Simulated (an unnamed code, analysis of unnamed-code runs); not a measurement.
**P_B in BP (F-43m), charge +2**

Aim: the structure, spin and electronic states of P_B in BP (F-43m) with charge +2. The model is a cell of 64 host atoms with 1 B taken out and 1 P put in.

Program: the unnamed code. Level of theory: plane-wave PAW DFT, LDA; relaxation and single points of a defect supercell at fixed charge in a uniform background. Results are calculated unless marked as measured.

## (1) The structure

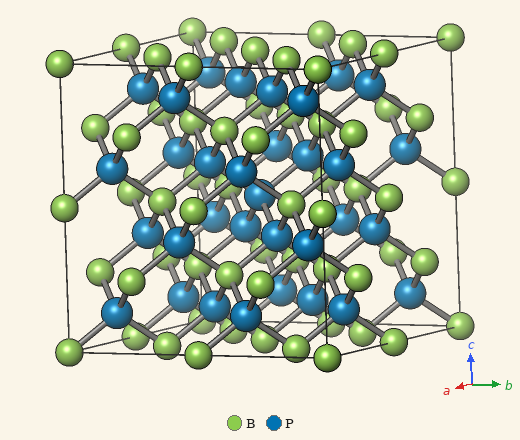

Start, viewed slightly off an axis; boron green, phosphorus blue. Bonds to atoms that aren't drawn are left out. Some periodic images of atoms are drawn too.

The cell holds 64 atoms: 31 B and 33 P. Its edges and angles: a = 8.981 Å, b = 8.981 Å, c = 8.981 Å, α = 90.0°, β = 90.0°, γ = 90.0°. It derives from BP (space group F-43m). Nearest the centre at fractional (0.500, 0.500, 0.500): P57 at 0.00 Å, P8 at 1.94 Å, P53 at 1.94 Å, P31 at 1.94 Å, P46 at 1.94 Å, B27 at 3.18 Å, B19 at 3.18 Å, B12 at 3.18 Å. The cell carries charge +2.

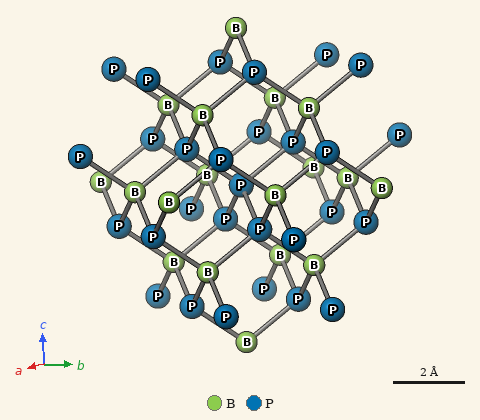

The atoms within 5 Å of the centre.

Known beforehand: the electronic dielectric constant, 9.30, and the static one, 9.45, computed on the host (DFPT, PBEsol, on the LDA cell), and a cell off the functional's own equilibrium shifts the ionic part.

The cell's shortest repeat is 9.0 Å.

The run is spin-polarised, with the moment locked to 2 μB.

## (2) Relaxation, LDA

Each atom starts 0.05 Å or so off its site in a random direction: a symmetric start keeps its symmetry, and would miss off-centre moves and Jahn–Teller distortions. Forces are taken at the zone centre alone. The cell holds 2 electrons fewer than the neutral one, with a uniform background that keeps it neutral on the whole. The moment is locked at 2 μB to get this spin state; other moments, where tried, are runs of their own.

File qp2_M2.relax_smeared/input.yaml:

```yaml
crystal:
  lattice:
    - [8.98063008, 0.0, 0.0]
    - [0.0, 0.0, -8.98063008]
    - [0.0, 8.98063008, 0.0]
  atoms:
    - { symbol: B, position: [0.0, 0.0, 0.0] }
    - { symbol: B, position: [0.0, 0.25, 0.25] }
    - { symbol: B, position: [0.25, 0.0, 0.25] }
    - { symbol: B, position: [0.25, 0.25, 0.0] }
    - { symbol: P, position: [0.125, 0.125, 0.375] }
    - { symbol: P, position: [0.125, 0.375, 0.125] }
    - { symbol: P, position: [0.375, 0.125, 0.125] }
    - { symbol: P, position: [0.375, 0.375, 0.375] }
    - { symbol: B, position: [0.0, 0.0, 0.5] }
    - { symbol: B, position: [0.0, 0.25, 0.75] }
    - { symbol: B, position: [0.25, 0.0, 0.75] }
    - { symbol: B, position: [0.25, 0.25, 0.5] }
    - { symbol: P, position: [0.125, 0.125, 0.875] }
    - { symbol: P, position: [0.125, 0.375, 0.625] }
    - { symbol: P, position: [0.375, 0.125, 0.625] }
    - { symbol: P, position: [0.375, 0.375, 0.875] }
    - { symbol: B, position: [0.0, 0.5, 0.0] }
    - { symbol: B, position: [0.0, 0.75, 0.25] }
    - { symbol: B, position: [0.25, 0.5, 0.25] }
    - { symbol: B, position: [0.25, 0.75, 0.0] }
    - { symbol: P, position: [0.125, 0.625, 0.375] }
    - { symbol: P, position: [0.125, 0.875, 0.125] }
    - { symbol: P, position: [0.375, 0.625, 0.125] }
    - { symbol: P, position: [0.375, 0.875, 0.375] }
    - { symbol: B, position: [0.0, 0.5, 0.5] }
    - { symbol: B, position: [0.0, 0.75, 0.75] }
    - { symbol: B, position: [0.25, 0.5, 0.75] }
    - { symbol: B, position: [0.25, 0.75, 0.5] }
    - { symbol: P, position: [0.125, 0.625, 0.875] }
    - { symbol: P, position: [0.125, 0.875, 0.625] }
    - { symbol: P, position: [0.375, 0.625, 0.625] }
    - { symbol: P, position: [0.375, 0.875, 0.875] }
    - { symbol: B, position: [0.5, 0.0, 0.0] }
    - { symbol: B, position: [0.5, 0.25, 0.25] }
    - { symbol: B, position: [0.75, 0.0, 0.25] }
    - { symbol: B, position: [0.75, 0.25, 0.0] }
    - { symbol: P, position: [0.625, 0.125, 0.375] }
    - { symbol: P, position: [0.625, 0.375, 0.125] }
    - { symbol: P, position: [0.875, 0.125, 0.125] }
    - { symbol: P, position: [0.875, 0.375, 0.375] }
    - { symbol: B, position: [0.5, 0.0, 0.5] }
    - { symbol: B, position: [0.5, 0.25, 0.75] }
    - { symbol: B, position: [0.75, 0.0, 0.75] }
    - { symbol: B, position: [0.75, 0.25, 0.5] }
    - { symbol: P, position: [0.625, 0.125, 0.875] }
    - { symbol: P, position: [0.625, 0.375, 0.625] }
    - { symbol: P, position: [0.875, 0.125, 0.625] }
    - { symbol: P, position: [0.875, 0.375, 0.875] }
    - { symbol: B, position: [0.5, 0.5, 0.0] }
    - { symbol: B, position: [0.5, 0.75, 0.25] }
    - { symbol: B, position: [0.75, 0.5, 0.25] }
    - { symbol: B, position: [0.75, 0.75, 0.0] }
    - { symbol: P, position: [0.625, 0.625, 0.375] }
    - { symbol: P, position: [0.625, 0.875, 0.125] }
    - { symbol: P, position: [0.875, 0.625, 0.125] }
    - { symbol: P, position: [0.875, 0.875, 0.375] }
    - { symbol: P, position: [0.5, 0.5, 0.5] }
    - { symbol: B, position: [0.5, 0.75, 0.75] }
    - { symbol: B, position: [0.75, 0.5, 0.75] }
    - { symbol: B, position: [0.75, 0.75, 0.5] }
    - { symbol: P, position: [0.625, 0.625, 0.875] }
    - { symbol: P, position: [0.625, 0.875, 0.625] }
    - { symbol: P, position: [0.875, 0.625, 0.625] }
    - { symbol: P, position: [0.875, 0.875, 0.875] }
  host:
    repeats: [2, 2, 2]
    atoms:
      - { symbol: B, position: [0.0, 0.0, 0.0] }
      - { symbol: B, position: [0.0, 0.5, 0.5] }
      # ... 6 more atoms of the perfect host
total_charge: 2
basis:
  ecutwfc: 420
  xc_grid: 2
hamiltonian:
  xc: lda
kpoints:
  mp_grid: { grid: [1, 1, 1] }
magnetization:
  spin_polarized: true
  initial_magnetization: 2
  spin_locking: { lock_magnetization: hard }
scf:
  occupations: { method: fermi_dirac, width: 0.01 }
  max_iter: 80
output:
  forces: true
  charged_corrections:
    epsilon: 9.3
    static_epsilon: 9.45
    defect_position: [0.5, 0.5, 0.5]
relax:
  f_tol: 0.01
  max_steps: 80
  random_displacement: { amplitude: 0.05, seed: 1364 }
checkpoint:
  write: "../qp2_M2.relax_smeared.run"
  compress: false
  write_wavefunctions: true
  write_every: 100000
```

Launch:

```
dft run input.yaml --threads 4 --pin off --max-ram 7536MiB --backend cpu --events-out ev --progress --plain --runs-dir out
```

Numbers of over 12 decimals in the logs are rounded to 6 here.

What it wrote:

```text
[... repeated set-up lines and file paths are left out, and long positions are rounded to six places ...]
Engine: dft, aarch64-unknown-linux-gnu
Pseudopotentials: kind: paw
Pseudopotential: B, paw, valence charge 3, recommended cutoff 420 eV (normal), B.paw
Pseudopotential: P, paw, valence charge 5, recommended cutoff 420 eV (normal), P.paw
Functional definition: SPW92
  exchange = slater_x
  correlation = pw_c
Crystal: 64 atoms, lattice volume = 724.303 Å³
Basis set: ecut = 420 eV, 14147 PW (Γ), exchange–correlation on 128×128×128 points (8 copies of the dense FFT grid, shifted against one another)
Bands: 193, of which v1, the nominal top of the filled ones, is band 128 counted from 1 (127 counted from 0)
Symmetry: 1 space group operations
k-points: 1
Non-local potential: B, projectors of the file, l = 0: 2, l = 1: 2, l = 2: 1
Non-local potential: P, projectors of the file, l = 0: 2, l = 1: 2, l = 2: 2
PAW form: soft (Blöchl's): semilocal exchange-correlation on the pseudo side does not see the compensation charge
PAW frozen core: B, regenerated for the run's functional, and the local potential with it (the file was generated under x = pbe(κ = 0.804, μ = 0.219515), c = pbe(β = 0.066725))
PAW frozen core: P, regenerated for the run's functional, and the local potential with it (the file was generated under x = pbe(κ = 0.804, μ = 0.219515), c = pbe(β = 0.066725))
PAW one-centre angular grid: B, 110 points (default); XC on 64 Gauss nodes
PAW one-centre angular grid: P, 110 points (default); XC on 64 Gauss nodes
Initial density: superposition of atomic densities (chi_scale 0.1, normalization cell)
Starting moments: Σ|m| = 2 μB on 64 of 64 sites
Initial wavefunctions: pseudopotential atomic-orbital guess
Functional: x = slater, c = lda
SCF iter   1: F=—  HF=-28663.881969 eV  |F-HF|=—  |Δ(HF+E_count)|=         —  Δρ=4.93e-2 (↑4.93e-2 ↓4.88e-2)  dr2=7.92e1  dr2_m=1.15e-2  M=2.000 μB ∫|m|=2.000 μB  β_m=0.30  ethr=3.10e-3  ⟨swp⟩=7.5  Hψ=1910  notcnv=0  defer=60
preconditioner: auto → Resta (q_TF=auto, 2.294 Å⁻¹)  ε∞=4.9  [insulator: Δε(μ)=0.034 eV  Ē_g=11.133 eV  σ=0.010 eV  W_gap=0.69  n_scr=146 (ndim 8)  ℏωp=22.1 eV  f_vac=0.000  D(μ)=42.76/eV (n_scr^D=436)  ε∞_Penn≈4.9]
spin=Collinear: Resta preconditioning applied to the charge; magnetization (m = ρ↑ − ρ↓) channel mixes plain (no charge-response kernel on spin).
SCF iter   2: F=—  HF=-28647.456307 eV  |F-HF|=—  |Δ(HF+E_count)|=    1.64e1  Δρ=3.25e-2 (↑3.25e-2 ↓3.22e-2)  dr2=3.24e1  dr2_m=6.17e-3  M=2.000 μB ∫|m|=2.000 μB  β_m=0.56  ethr=3.10e-3  ⟨swp⟩=2.0  Hψ=697  notcnv=0  defer=112
SCF iter   3: F=—  HF=-28635.790707 eV  |F-HF|=—  |Δ(HF+E_count)|=    1.17e1  Δρ=6.94e-3 (↑6.94e-3 ↓6.57e-3)  dr2=1.62e0  dr2_m=7.61e-3  M=2.000 μB ∫|m|=2.001 μB  β_m=0.76  ethr=3.10e-3  ⟨swp⟩=3.5  Hψ=567  notcnv=0  defer=112
SCF iter   4: F=—  HF=-28635.314560 eV  |F-HF|=—  |Δ(HF+E_count)|=   4.76e-1  Δρ=1.51e-3 (↑1.51e-3 ↓1.30e-3)  dr2=9.20e-2  dr2_m=1.95e-3  M=2.000 μB ∫|m|=2.003 μB  β_m=0.83  ethr=6.33e-4  ⟨swp⟩=3.5  Hψ=725  notcnv=0  defer=112
SCF iter   5: F=—  HF=-28635.304432 eV  |F-HF|=—  |Δ(HF+E_count)|=   1.01e-2  Δρ=6.95e-4 (↑6.95e-4 ↓4.14e-4)  dr2=7.96e-3  dr2_m=7.26e-4  M=2.000 μB ∫|m|=2.003 μB  β_m=0.91  ethr=3.59e-5  ⟨swp⟩=3.5  Hψ=522  notcnv=0  defer=112
SCF iter   6: F=—  HF=-28635.304745 eV  |F-HF|=—  |Δ(HF+E_count)|=   3.13e-4  Δρ=3.03e-4 (↑3.03e-4 ↓1.53e-4)  dr2=3.63e-3  dr2_m=1.31e-4  M=2.000 μB ∫|m|=2.003 μB  β_m=0.90  ethr=3.11e-6  ⟨swp⟩=3.0  Hψ=589  notcnv=0  defer=112
SCF iter   7: F=—  HF=-28635.304376 eV  |F-HF|=—  |Δ(HF+E_count)|=   3.70e-4  Δρ=8.02e-5 (↑8.02e-5 ↓3.83e-5)  dr2=2.05e-4  dr2_m=8.51e-6  M=2.000 μB ∫|m|=2.003 μB  β_m=0.86  ethr=1.42e-6  ⟨swp⟩=2.0  Hψ=490  notcnv=0  defer=112
SCF iter   8: F=—  HF=-28635.305012 eV  |F-HF|=—  |Δ(HF+E_count)|=   6.36e-4  Δρ=3.09e-5 (↑3.09e-5 ↓1.77e-5)  dr2=4.27e-5  dr2_m=1.12e-6  M=2.000 μB ∫|m|=2.003 μB  β_m=0.82  ethr=8.01e-8  ⟨swp⟩=2.0  Hψ=566  notcnv=0  defer=112
SCF iter   9: F=—  HF=-28635.305008 eV  |F-HF|=—  |Δ(HF+E_count)|=   3.87e-6  Δρ=8.18e-6 (↑8.18e-6 ↓6.22e-6)  dr2=1.78e-6  dr2_m=1.17e-7  M=2.000 μB ∫|m|=2.003 μB  β_m=0.82  ethr=9.77e-10  ⟨swp⟩=3.0  Hψ=1278  notcnv=0
SCF iter  10: F=—  HF=-28635.305008 eV  |F-HF|=—  |Δ(HF+E_count)|=   9.50e-8  Δρ=3.31e-6 (↑3.31e-6 ↓2.00e-6)  dr2=1.36e-7  dr2_m=2.23e-8  M=2.000 μB ∫|m|=2.003 μB  β_m=0.88  ethr=6.95e-10  ⟨swp⟩=4.0  Hψ=911  notcnv=0
SCF iter  11: F=-28635.305008 eV  HF=-28635.305008 eV  |F-HF|=7.60e-9  |Δ(HF+E_count)|=   1.24e-8  Δρ=7.97e-7 (↑7.97e-7 ↓5.19e-7)  dr2=1.44e-8  dr2_m=1.10e-9  M=2.000 μB ∫|m|=2.003 μB  ethr=5.31e-11  ⟨swp⟩=2.5  Hψ=759  notcnv=0
SCF 1 converged in 11 iterations: F = -28635.305008 eV  dr2 = 1.44e-8
  greatest PAW one-centre occupation: 0.787 electrons in one spin orbital (limit 2), on the P atom at site 52 (counted from 0), in its partial waves of l = 0
relax step   1: F+E_penalty+E_count = -28635.30500778 eV  Δ(F+E_penalty+E_count) = +0.000e0 eV  max|allowed force component| = 3.721e0 eV/Å  Δτ_max = 0.0000 Å  (11 SCF iters, dr2 threshold 2.50e-6 eV, accepted)
[... the SCF cycles and remarks between the steps are left out from here to the last step ...]
relax step   2: F+E_penalty+E_count = -28638.24028876 eV  Δ(F+E_penalty+E_count) = -2.935e0 eV  max|allowed force component| = 1.208e0 eV/Å  Δτ_max = 0.1842 Å  (6 SCF iters, dr2 threshold 1.00e-4 eV, accepted)
relax step   3: F+E_penalty+E_count = -28638.68732061 eV  Δ(F+E_penalty+E_count) = -4.470e-1 eV  max|allowed force component| = 4.087e-1 eV/Å  Δτ_max = 0.0837 Å  (5 SCF iters, dr2 threshold 9.13e-5 eV, accepted)
relax step   4: F+E_penalty+E_count = -28638.77099629 eV  Δ(F+E_penalty+E_count) = -8.368e-2 eV  max|allowed force component| = 1.812e-1 eV/Å  Δτ_max = 0.0448 Å  (6 SCF iters, dr2 threshold 1.76e-5 eV, accepted)
relax step   5: F+E_penalty+E_count = -28638.79565468 eV  Δ(F+E_penalty+E_count) = -2.466e-2 eV  max|allowed force component| = 9.201e-2 eV/Å  Δτ_max = 0.0178 Å  (5 SCF iters, dr2 threshold 3.76e-6 eV, accepted)
relax step   6: F+E_penalty+E_count = -28638.80136835 eV  Δ(F+E_penalty+E_count) = -5.714e-3 eV  max|allowed force component| = 2.622e-2 eV/Å  Δτ_max = 0.0084 Å  (4 SCF iters, dr2 threshold 1.66e-6 eV, accepted)
SCF iter   1: F=—  HF=-28638.801238 eV  |F-HF|=—  |Δ(HF+E_count)|=         —  Δρ=1.33e-4 (↑7.00e-5 ↓1.33e-4)  dr2=2.02e-4  dr2_m=1.29e-5  M=2.000 μB ∫|m|=2.027 μB  β_m=0.30  ethr=3.90e-7  ⟨swp⟩=4.5  Hψ=897  notcnv=0  defer=118
SCF iter   2: F=—  HF=-28638.801206 eV  |F-HF|=—  |Δ(HF+E_count)|=   3.21e-5  Δρ=9.41e-5 (↑4.90e-5 ↓9.41e-5)  dr2=9.83e-5  dr2_m=6.58e-6  M=2.000 μB ∫|m|=2.027 μB  β_m=0.65  ethr=7.89e-8  ⟨swp⟩=1.0  Hψ=444  notcnv=0  defer=118
SCF iter   3: F=—  HF=-28638.801834 eV  |F-HF|=—  |Δ(HF+E_count)|=   6.28e-4  Δρ=3.55e-6 (↑2.85e-6 ↓3.55e-6)  dr2=1.44e-7  dr2_m=1.29e-8  M=2.000 μB ∫|m|=2.027 μB  β_m=0.72  ethr=3.84e-8  ⟨swp⟩=2.5  Hψ=479  notcnv=0  defer=118
iter 4 did not close the SCF: its close was put off for a magnetic moment that had not settled (scf_convergence_deferred on its scf_iter line)
SCF iter   4: F=-28638.801834 eV  HF=-28638.801834 eV  |F-HF|=7.57e-10  |Δ(HF+E_count)|=   3.46e-8  Δρ=1.00e-6 (↑9.08e-7 ↓1.00e-6)  dr2=1.37e-8  dr2_m=9.39e-10  M=2.000 μB ∫|m|=2.027 μB  β_m=0.85  ethr=3.91e-11  ⟨swp⟩=6.0  Hψ=1070  notcnv=0
SCF iter   5: F=-28638.801834 eV  HF=-28638.801834 eV  |F-HF|=4.87e-10  |Δ(HF+E_count)|=   2.35e-9  Δρ=1.54e-7 (↑1.54e-7 ↓1.45e-7)  dr2=8.92e-10  dr2_m=6.39e-12  M=2.000 μB ∫|m|=2.027 μB  ethr=5.33e-12  ⟨swp⟩=1.0  Hψ=924  notcnv=0
SCF 7 converged in 5 iterations: F = -28638.801834 eV  dr2 = 8.92e-10
relax step   7: F+E_penalty+E_count = -28638.80183365 eV  Δ(F+E_penalty+E_count) = -4.653e-4 eV  max|allowed force component| = 6.684e-3 eV/Å  Δτ_max = 0.0011 Å  (5 SCF iters, accepted)
NSCF: frozen V_eff on 1 k-points
the band table was solved once a step of the walk had ended and its energy, with any forces and stress, was formed, with the checks that follow a solve (2084 applications of the Hamiltonian). They found nothing against the state; [...]
SCF converged after 5 iterations
Magnetization: 2.0000 μB (129.0000 up, 127.0000 down)
Absolute magnetization: 2.0274 μB (∫|ρ↑−ρ↓|, with the PAW one-centre terms)
Spin contamination: 0.0005 ħ² per cell (⟨S²⟩ above its minimum at these occupations)
Per-site moments (μB) at R_I (Å): [(0.018171, 0.800487), (0.013475, 0.798176), (0.013477, 0.798152), [... 61 left out ...]
Free energy (F): -28638.801834 eV
Harris-Foulkes:  -28638.801834 eV  (|F-HF|=4.87e-10)
Internal energy: -28638.801795 eV  (E = F + TS)
E sigma→0 (E₀):  -28638.801814 eV
Entropy (-TS):   -0.000039 eV (-0.001 meV/atom)
Fermi energy:    10.000247 (↑ 10.522620, ↓ 9.688633) eV
--- Per-component energies (eV) ---
  E_band       = 777.096942
  E_kinetic    = 3981.179981
  E_local      = -2183.605671  (includes V_loc(G=0)·N_el)
  E_nonlocal   = 1523.184638
  E_hartree    = 537.587980
  E_xc         = -3053.917290
  E_vxc        = -3245.004740  (∫ρ·V_xc dr)
  E_paw        = -20075.750410  (= ΣΔE_a)
  E_vpaw       = -373.833244  (= ΣTr[D̂ρ^β])
  E_aug_tail   = -0.000009  (compensation charges beyond the density's cutoff)
  E_ewald      = -9372.774477
  E_core_change = 5.293462  (= ΣΔE_core)
  E_smearing   = -0.000039  (= −TS)
  E_closure    = -0.000000  (closes the sum)
  E_deformation_potential = 33.827868  (in the stress; not in F)
  Σ components = -28638.801834   (vs F -28638.801834, Δ=0.00e0)
--- Forces (eV/Å), atoms counted from 1 ---
  atom   1  B      0.00095407    -0.00231523    -0.00151659
  atom   2  B      0.00064093    -0.00089883    -0.00196752
  [... 5 atoms left out ...]
  atom   8  P     -0.00147421     0.00057756     0.00520162
  [... 3 atoms left out ...]
  atom  12  B     -0.00023563    -0.00097377    -0.00060917
  [... 6 atoms left out ...]
  atom  19  B      0.00215251     0.00111073    -0.00500839
  [... 7 atoms left out ...]
  atom  27  B     -0.00102007     0.00018602    -0.00162590
  [... 3 atoms left out ...]
  atom  31  P     -0.00143262     0.00173053     0.00076133
  [... 10 atoms left out ...]
  atom  42  B      0.00013771     0.00032782    -0.00070761
  [... 1 atom left out ...]
  atom  44  B      0.00031789     0.00026822    -0.00148734
  [... 1 atom left out ...]
  atom  46  P      0.00138282     0.00050215     0.00456347
  [... 6 atoms left out ...]
  atom  53  P      0.00003002     0.00229620     0.00247985
  [... 3 atoms left out ...]
  atom  57  P      0.00179010    -0.00314512    -0.00668389
  [... 7 atoms left out ...]
  max |Σ_I F_I| component: 2.85e-5 eV/Å
--- Charged-cell corrections in eV (Makov–Payne, q = +2.000 e, ε = 9.450) ---
  F (periodic)     = -28638.801834  (uncorrected; the corrections below are reported, never added to it)
  E_corr1          = +0.962827  (monopole, q²α_M/2εL)
  F Makov-Payne    = -28637.839007  (F + E_corr1; no measured alignment; for a localised charge, not one spread in a band: unchecked)
  no potential alignment in this run, which stands beside a crystal: run the host's input off dft write-host-input, and read the two finished runs by dft place-levels (neither reads a slab, a wire or a sheet, whose cell leaves a vacuum)
--- Band table (eV) ---
  k-point 0 ↑: bands = ["-6.3227", "-5.1828", "-4.6742", "-4.6740", [... 185 left out ...] "16.1396", "16.1748", "16.1870", "16.2290"]
  k-point 0 ↓: bands = ["-6.2738", "-5.1367", "-4.6261", "-4.6259", [... 185 left out ...] "16.1707", "16.2066", "16.2171", "16.2599"]
--- Relaxed structure (7 steps of the walk, 7 accepted, 0 SCFs on fresh bases) ---
  F+E_penalty+E_count = -28638.80183365 eV   max|allowed force component| = 6.684e-3 eV/Å
  atoms:
    - { symbol: B, position: [-0.000475, -0.000309, -0.000178] }
    - { symbol: B, position: [-0.000586, 0.249636, 0.249690] }
    [... 5 atoms left out ...]
    - { symbol: P, position: [0.360750, 0.360933, 0.359476] }
    [... 3 atoms left out ...]
    - { symbol: B, position: [0.247022, 0.247197, 0.501204] }
    [... 6 atoms left out ...]
    - { symbol: B, position: [0.246933, 0.501027, 0.246934] }
    [... 7 atoms left out ...]
    - { symbol: B, position: [0.247027, 0.498286, 0.752317] }
    [... 3 atoms left out ...]
    - { symbol: P, position: [0.360735, 0.640026, 0.638585] }
    [... 10 atoms left out ...]
    - { symbol: B, position: [0.498130, 0.247184, 0.752308] }
    [... 1 atom left out ...]
    - { symbol: B, position: [0.752375, 0.247115, 0.498453] }
    [... 1 atom left out ...]
    - { symbol: P, position: [0.639839, 0.360931, 0.638590] }
    [... 6 atoms left out ...]
    - { symbol: P, position: [0.640396, 0.640567, 0.358916] }
    [... 3 atoms left out ...]
    - { symbol: P, position: [0.500265, 0.500436, 0.499064] }
    [... 7 atoms left out ...]
```

The job ended after 41 s (4 threads of Arm Neoverse V1, shared host; peak memory 1 GiB; 2.6 min of CPU time).

(Part 1 of 2 ends here.)

[Logs are printed without paths, hosts, clocks, repeated set-up lines and the standing remarks that a program may print on its own settings, such as how far it seeks lower states.]

[Hosts, paths, dates, database ids (printed as entryN), source tags and the programs' standing remarks are cut or masked in the printed files.]

[A defect's name tells the site on which it was built; relaxed atoms can leave that site.]

[For some hosts the program warned that the k-mesh of the response run may be too coarse for force constants and the static dielectric constant; such warnings are not shown here.]
